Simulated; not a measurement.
# ZnO: what Al Kα photoemission sees of the valence band

Zincite (ZnO) in the hexagonal space group P6₃mc; a = 3.249 Å and c = 5.206 Å. Calculated with the PBE functional (a plane-wave cutoff of 420 eV and 12 × 12 × 6 k-points); the density of states was taken on 18 × 18 × 10 k-points. Each shell's density of states is weighted with its atomic cross section and broadened (Gaussian of 0.35 eV, Lorentzian of 0.1 eV growing by 0.05 eV per eV of depth).

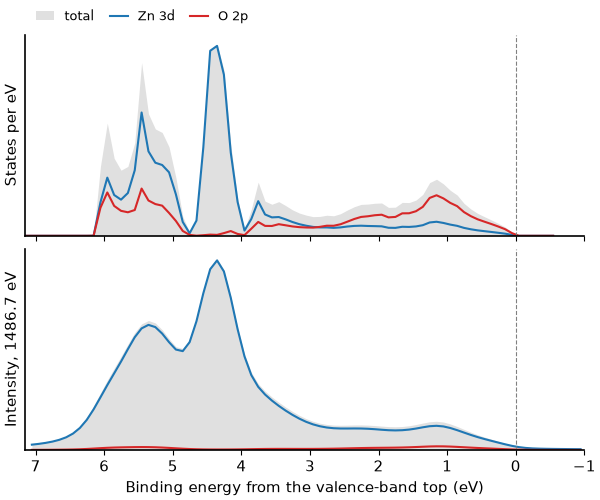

Of the filled states in the plot 62 % are Zn 3d, but they give 95 % of the intensity that these states yield at 1486.7 eV, since their cross section per electron is the larger one. In the plot the spectrum peaks at 1.2 eV (Zn 3d, 84 %), 4.4 eV (Zn 3d, 99 %) and 5.4 eV (Zn 3d, 96 %). Deeper filled states (mostly O 2s, near 17.6 eV) aren't shown.

The levels are Kohn–Sham ones, so measured peaks can lie elsewhere, and satellites and background are missing. With PBE, a closed shell like Zn 3d comes out too close to the valence-band top.

The run (SCF and DOS, PBE, ZnO, 4 atoms, k-mesh 12×12×6, cutoff 420 eV, dense mesh 18×18×10) took 9.2 s on 4 threads of AMD EPYC 7R43 (Zen 3), shared host.
